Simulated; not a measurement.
# F_O in SrO (Fm-3m), charge −1, part 2 of 2

One charge state (−1) of a substitutional impurity in SrO (Fm-3m), run in a cell of 54 host atoms with 1 O taken out and 1 F put in.

Plane-wave PAW DFT, r2SCAN; relaxation and single points of a defect supercell at fixed charge in a uniform background.

So far: Set-up; Relaxation, r2SCAN.

### 2. Relaxation, r2SCAN (continued)

Level of this step: plane-wave PAW DFT, r2SCAN; relaxation of all atoms of a defect supercell at fixed charge in a uniform background; PAW set soft_1.

The steps of the relaxation:

```
step  energy less that of the first step (eV)  largest force component (eV/Å)
   1                                   0.0000                          1.0599
   2                                  -0.3910                          0.7608
   3                                  -0.6355                          0.0419
   4                                  -0.6350                          0.0585
   5                                  -0.6383                          0.0114
```

Relaxation step 4 was tried and not accepted.

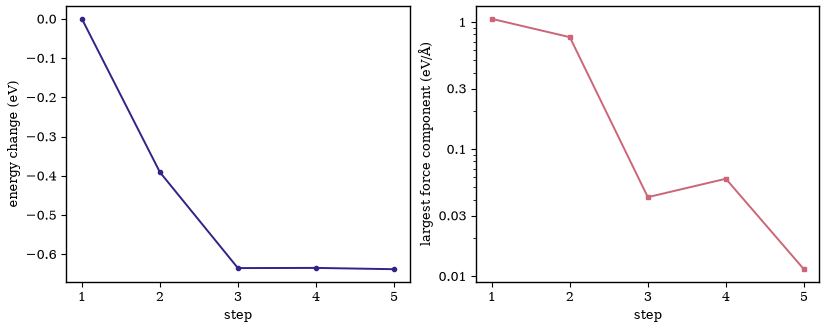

Energy and largest force along the relaxation.

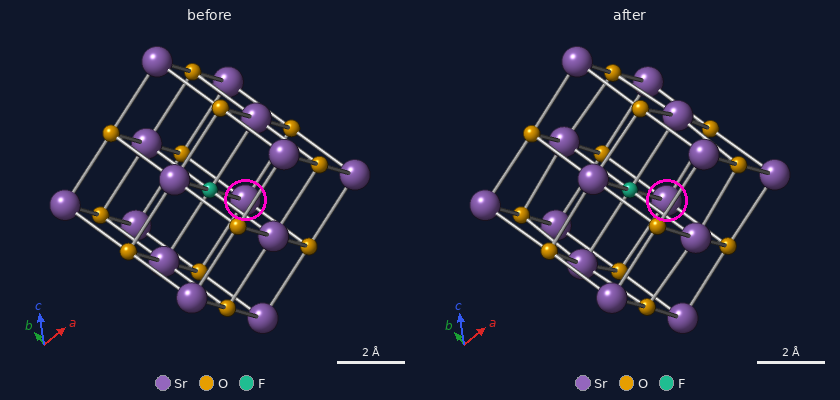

Before and after: the atoms that start within 5 Å of the centre. Sr49, which moves most, is ringed if it is among them.

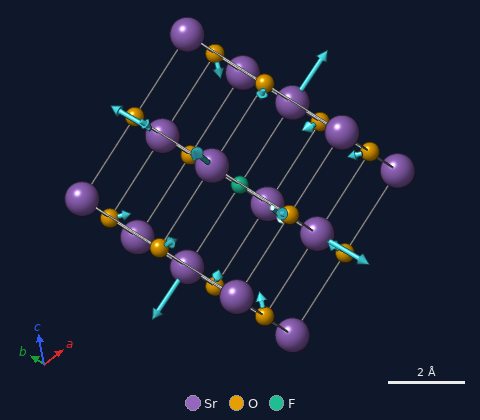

Displacements in the relaxation from the typed sites near the centre, exaggerated, the mean shift taken out; the longest in the cell stands for 0.09 Å.

The atoms that moved most (Å, from the sites as typed, ahead of the random displacement, the mean shift of all atoms taken out):

```
atom      dx      dy      dz  length
Sr49  -0.003  -0.004   0.095   0.095
Sr31   0.003  -0.095   0.003   0.095
Sr43  -0.095   0.003   0.004   0.095
Sr27   0.003   0.003  -0.094   0.095
Sr45  -0.003   0.094  -0.004   0.095
Sr33   0.094  -0.003  -0.003   0.094
 O46   0.025  -0.006   0.023   0.035
 O54  -0.024  -0.024   0.006   0.034
```

The largest force component ends at 0.0113 eV/Å, within the tolerance of 0.02 eV/Å. The energy fell by 0.64 eV, counted from the randomly displaced start.

Neighbours of F52 at the end:

```
atom  distance (Å)
Sr45         2.673
Sr43         2.674
Sr27         2.674
Sr33         2.675
Sr49         2.675
Sr31         2.676
 O46         3.614
 O54         3.615
 O16         3.615
 O50         3.616
 O34         3.616
 O10         3.617
 O40         3.617
 O48         3.618
 O14         3.618
 O38         3.621
```

### 3. Single point on the relaxed structure

Defect states can disperse in a cell of this size, so the energy is taken again at a 2×2×2 shifted mesh, on the relaxed structure. This run also reports how far each state near the gap is spread, and the spin density at the nuclei.

The sampling is now a 2×2×2 shifted mesh.

qm1_M2.point/input.yaml

```yaml
crystal:
  checkpoint: "../qm1_M2.relax.run"
  host: checkpoint
total_charge: -1
basis:
  ecutwfc: 500
  xc_grid: 2
hamiltonian:
  xc: r2scan
  pseudopotentials: { kind: paw, paw: { folder: soft_1 } }
kpoints:
  mp_grid: { grid: [2, 2, 2], shift: [0.5, 0.5, 0.5] }
magnetization:
  spin_polarized: true
  initial_magnetization: 2
  spin_locking: { lock_magnetization: hard }
scf:
  occupations: { method: fermi_dirac, width: 0.01 }
  max_iter: 60
output:
  forces: true
  eigenvalues: true
  charged_corrections:
    epsilon: 3.86
    static_epsilon: 21.43
    defect_position: [0.666667, 0.666667, 0.333333]
  eigenstates: { localisation: true }
  populations: true
  efg: {}
checkpoint:
  read: "../qm1_M2.relax.run"
  write: "../qm1_M2.point.run"
  compress: false
  write_wavefunctions: false
  write_every: 100000
```

On the command line:

```sh
$ dft run input.yaml --threads 4 --pin off --max-ram 15073MiB --backend cpu --events-out ev --progress --plain --runs-dir out
```

Numbers of over 12 decimals in the logs are rounded to 6 here.

The program printed:

```text
[...]
crystal.checkpoint: the structure is that of <dir>, a `relax` run, at its step 5: its result, under r2scan at a charge of -1 e; 54 atoms read, 0 with a starting moment; crystal.structure_sha256 for this input is
Sr: output.efg is read without spin–orbit coupling, which moves field gradients at and beside such atoms by some per cent and up to a factor of two; PAW files take it under magnetization.noncollinear and magnetization.spin_orbit
[...]
Crystal: 54 atoms, lattice volume = 927.516 Å³
Basis set: ecut = 500 eV, 23505 PW (Γ), exchange–correlation on 160×160×160 points (8 copies of the dense FFT grid, shifted against one another)
Bands: 272, of which v1, the nominal top of the filled ones, is band 217 counted from 1 (216 counted from 0)
Symmetry: 1 space group operations
[...]
k-points: 4 of 8 (time reversal used)
[...]
Stability of the state it starts from, as read at its close in the collinear treatment: not read, because the mixer in use, unlike msr1, does not test its closes by its own steps (another_mixer); its run was given moments
Starting moments: Σ|m| = 2 μB on 54 of 54 sites; this step starts from the density that it was given
[...]
SCF iter  10: F=-111659.133570 eV  HF=-111659.133570 eV  |F-HF|=5.88e-9  |Δ(HF+E_count)|=   9.42e-9  Δρ=8.77e-7 (↑8.63e-7 ↓8.77e-7)  dr2=1.29e-8  dr2_τ=3.62e-10  dr2_m=7.15e-11  M=2.000 μB ∫|m|=2.238 μB  ethr=1.12e-11  ⟨swp⟩=3.9  Hψ=6163  notcnv=0
SCF 1 converged in 10 iterations: F = -111659.133570 eV  dr2 = 1.29e-8
[...]
this state was not tested for a lower state beside it, because the mixer in use, unlike msr1, does not test its closes by its own steps (another_mixer; see scf.mixing.algorithm and scf.lower_state_search)
SCF converged after 10 iterations
Magnetization: 2.0000 μB (218.0000 up, 216.0000 down)
Absolute magnetization: 2.2265 μB (∫|ρ↑−ρ↓|, with the PAW one-centre terms)
[...]
Per-site moments (μB) at R_I (Å): [(0.020343, 1.062721), (-0.0019621, 1.024183), (0.020325, 1.062520), [... 51 left out ...]
Free energy (F): -111659.133570 eV
[...]
Internal energy: -111659.124450 eV  (E = F + TS)
E sigma→0 (E₀):  -111659.129010 eV
Entropy (-TS):   -0.009121 eV (-0.169 meV/atom)
Fermi energy:    11.849065 (↑ 12.141449, ↓ 9.493079) eV
[...]
--- Forces (eV/Å), atoms counted from 1 ---
  atom   1  Sr    -0.04157049    -0.03447745     0.07457684
  atom   2  O      0.02049542     0.02395984    -0.05758564
  [... 24 atoms left out ...]
  atom  27  Sr    -0.03134092    -0.03121864     0.05248870
  [... 3 atoms left out ...]
  atom  31  Sr    -0.03180756     0.04857228    -0.03103582
  [... 1 atom left out ...]
  atom  33  Sr    -0.04773977     0.03102479     0.02656691
  atom  34  O      0.05050802    -0.01908488    -0.01781756
  [... 5 atoms left out ...]
  atom  40  O      0.01685660    -0.05265206     0.02018423
  [... 2 atoms left out ...]
  atom  43  Sr     0.05801639    -0.03178404    -0.03759604
  [... 1 atom left out ...]
  atom  45  Sr     0.03491626    -0.05590424     0.03642225
  [... 3 atoms left out ...]
  atom  49  Sr     0.03249331     0.03753960    -0.05131749
  [... 2 atoms left out ...]
  atom  52  F      0.00253601    -0.00409638     0.00030160
  [... 1 atom left out ...]
  atom  54  O      0.02030220     0.02100460    -0.05132850
  max |Σ_I F_I| component: 4.67e-3 eV/Å
--- PAW observables at the nuclei: V_zz in 10²¹ V/m², potentials from the cell's mean, atoms counted from 1 ---
  [... 52 lines on atoms farther from the defect left out ...]
  atom  27  Sr V_zz =    +5.926752   η = 0.0352   by run symmetry: allowed
            electrostatic potential = -5511.077375 V   contact ρ = 414135.547411 e/Å³   contact ρ_s (e/Å³): all electrons -0.149700, valence -0.165715
  [... 6 lines on atoms farther from the defect left out ...]
  atom  31  Sr V_zz =    +5.965270   η = 0.0349   by run symmetry: allowed
[...]
atom  33  Sr V_zz =    +5.945251   η = 0.0348   by run symmetry: allowed
[...]
atom  34  O  V_zz =    +0.431161   η = 0.4900   by run symmetry: allowed
[...]
atom  40  O  V_zz =    +0.431935   η = 0.4929   by run symmetry: allowed
[...]
atom  43  Sr V_zz =    +5.912381   η = 0.0356   by run symmetry: allowed
[...]
atom  45  Sr V_zz =    +5.921367   η = 0.0361   by run symmetry: allowed
[...]
atom  49  Sr V_zz =    +5.966172   η = 0.0351   by run symmetry: allowed
[...]
atom  52  F  V_zz =    -0.031597   η = 0.0965   by run symmetry: allowed
[...]
atom  54  O  V_zz =    +0.424530   η = 0.4506   by run symmetry: allowed
[...]
--- Charged-cell corrections in eV (Makov–Payne, q = -1.000 e, ε = 3.860 of the electrons, 21.430 with the ions) ---
[...]
E_corr1          = +0.552417  (monopole, q²α_M/2εL)
  F Makov-Payne    = n/a  (the rows are of the electrons' constant alone; dft place-levels tells what screens the charge)
[...]
--- Band table (eV; the first three rows and the last of 8) ---
[...]
[... further k-points left out ...]
--- Löwdin populations: 54 sites ---
  site symbol       q [e]    m [muB]
     0     Sr      8.3311     0.0021
     1      O      7.3738    -0.0043
  [... 24 atoms left out ...]
    26     Sr      8.3167     0.0020
  [... 3 atoms left out ...]
    30     Sr      8.3168     0.0020
  [... 1 atom left out ...]
    32     Sr      8.3168     0.0020
    33      O      7.3744    -0.0035
  [... 5 atoms left out ...]
    39      O      7.3744    -0.0035
  [... 2 atoms left out ...]
    42     Sr      8.3167     0.0020
  [... 1 atom left out ...]
    44     Sr      8.3167     0.0020
  [... 3 atoms left out ...]
    48     Sr      8.3168     0.0020
  [... 2 atoms left out ...]
    51      F      7.7803    -0.0001
  [... 1 atom left out ...]
    53      O      7.3743    -0.0035
  spilling = 0.022179 (of n_electrons = 434.000000)
```

It took 4.9 min on 4 threads of Arm Neoverse V2, shared host; peak memory 6.5 GiB.

In the SCF lines HF is the Harris–Foulkes energy and dr2 the Hartree energy of the density residual, in eV; the loop may stop once dr2 is under the threshold and the program's other checks hold. Hψ counts applications of the Hamiltonian.

Under r2SCAN at a 2×2×2 shifted mesh the largest force component on this structure is 0.08 eV/Å.

From eigenstates.tsv, first k-point; energies on the run's zero. The participation number counts the atoms that a state is spread over, of 54; bands count from 0.

```
spin  band  energy (eV)  occupation  participation  largest share on  share
down   210        7.338        1.00           19.9                O6   0.09
down   211        7.345        1.00           18.7               O18   0.08
down   212        7.359        1.00           16.9               O26   0.11
down   213        7.359        1.00           16.9                O6   0.11
down   214        7.433        1.00           21.0                O6   0.08
down   215        7.433        1.00           21.0                O6   0.08
down   216       11.793        0.00           49.2              Sr47   0.03
down   217       11.793        0.00           49.2              Sr37   0.03
down   218       11.839        0.00           49.2               Sr5   0.03
down   219       12.278        0.00           49.0              Sr35   0.03
down   220       12.279        0.00           49.0              Sr21   0.03
  up   213        7.358        1.00           17.0                O6   0.11
  up   214        7.434        1.00           21.1                O6   0.08
  up   215        7.434        1.00           21.1                O6   0.08
  up   216       11.704        1.00           49.2              Sr47   0.03
  up   217       11.704        1.00           49.2              Sr37   0.03
  up   218       11.747        1.00           49.1               Sr5   0.03
  up   219       12.191        0.01           49.0              Sr35   0.03
  up   220       12.192        0.01           49.0              Sr21   0.03
  up   221       12.220        0.00           47.4               F52   0.06
  up   222       12.261        0.00           48.5              Sr35   0.03
  up   223       12.746        0.00           49.7              Sr33   0.03
```

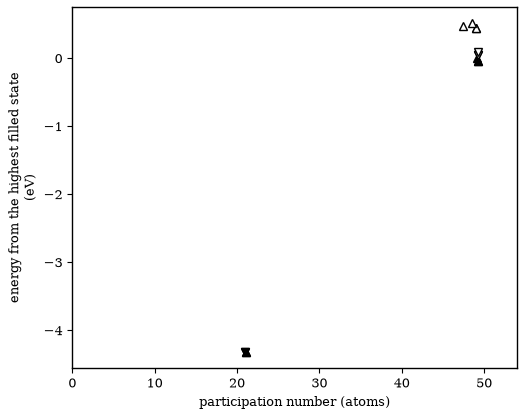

States next to the filling edge at the first k-point: energy against spread. Filled marks are occupied, open marks empty; triangles up and down are the spins.

Valence electrons by atom (Löwdin), nearest atoms first, with the excess over far atoms of the same element, which can also hold differences between inequivalent host sites (the log counts sites from 0):

```
atom  distance from the centre (Å)  electrons  excess
 F52                          0.01      7.780       -
Sr33                          2.67      8.317  -0.014
Sr31                          2.67      8.317  -0.014
Sr49                          2.67      8.317  -0.014
Sr27                          2.68      8.317  -0.014
Sr45                          2.68      8.317  -0.014
Sr43                          2.68      8.317  -0.014
 O40                          3.61      7.374   0.000
```

The atoms' spheres hold 0.49 of the 2 μB, none over 0.03 μB.

Contact couplings A = (2/3) μ0 ge μB gN μN ρs / (2S h), for each element's most abundant magnetic isotope:

```
atom  isotope  distance from the centre (Å)  contact spin density (e/Å³)  A (MHz)
 Sr5     87Sr                          7.74                       -0.165      2.4
 F52      19F                          0.01                      0.00747      2.3
Sr41     87Sr                          5.77                       -0.153      2.2
Sr11     87Sr                          5.77                       -0.153      2.2
 Sr1     87Sr                          5.76                       -0.152      2.2
 Sr3     87Sr                          5.76                       -0.152      2.2
Sr23     87Sr                          5.77                       -0.152      2.2
Sr17     87Sr                          5.76                       -0.152      2.2
Sr33     87Sr                          2.67                       -0.150      2.2
Sr31     87Sr                          2.67                       -0.150      2.2
```

From the caveats of place-levels on the r2SCAN run of this state at a 2×2×2 shifted mesh, each cut to its opening words:

- charge −1 (2 μB): how wide its charge is, is not read beside other atoms or cores, and a band state would take no correction
- charge −1 (2 μB): its alignment with the host at atomic sites is doubtful: the cell is too small to show whether the defect's potential has decayed: take a larger one
- charge −1 (2 μB): its moments are held at its close (magnetization.spin_locking), by a field of 0.292 eV a Bohr magneton, and its energy and levels are of the state that this [...]
- charge −1 (2 μB): flagged: stability check not made

### 4. What came out

* charge: −1
* total moment: 2.00 μB, locked in the input
* energy over the lowest state of this charge, uncorrected: 0.34 eV
* energy gained in the first finished relaxation of this state as set up: 0.64 eV, from the randomly displaced start
* largest displacement from the ideal sites: 0.09 Å
* neighbours of F52: Sr 2.67, Sr 2.67, Sr 2.67, Sr 2.68, Sr 2.68, Sr 2.68 Å
* move of F52 off its site: 0.00 Å
* states at the filling edge: filled in part

In words: At charge −1 the cell relaxes by 0.64 eV from its start (a figure that depends in part on that start) in its first finished relaxation; after the last one (r2SCAN) atoms stand up to 0.09 Å from the ideal sites. place-levels (r2SCAN) holds charge −1 at 0 μB (lowest) and 2 μB (0.34 eV over the lowest), and puts (0/−1) at 3.85 eV (with band filling) above the valence top, with a gap of 3.80 eV. Another run of this charge, with another spin or start, lies 0.34 eV lower under r2SCAN at a 2×2×2 shifted mesh, so this is not the ground state. The energy fell by 0.638 eV from the randomly displaced start; against the sites as typed, Sr49 ends farthest off, by 0.09 Å, once the mean shift is taken out. Under r2SCAN at a 2×2×2 shifted mesh, some levels at the filling edge are filled in part, under a smearing of 0.01 eV. Under r2SCAN the spin or a carrier reads as spread out; as far as it is, those hyperfine couplings shrink as the cell grows and aren't those of a centre alone. Limits: r2SCAN makes the gap too small and tends to spread out bound carriers.

[Logs are printed without paths, hosts, clocks, repeated set-up lines and the standing remarks that a program may print on its own settings, such as how far it seeks lower states.]

[Hosts, paths, dates, database ids (printed as entryN), source tags and the programs' standing remarks are cut or masked in the printed files.]

[A defect's name tells the site on which it was built; relaxed atoms can leave that site.]

[For some hosts the program warned that the k-mesh of the response run may be too coarse for force constants and the static dielectric constant; such warnings are not shown here.]
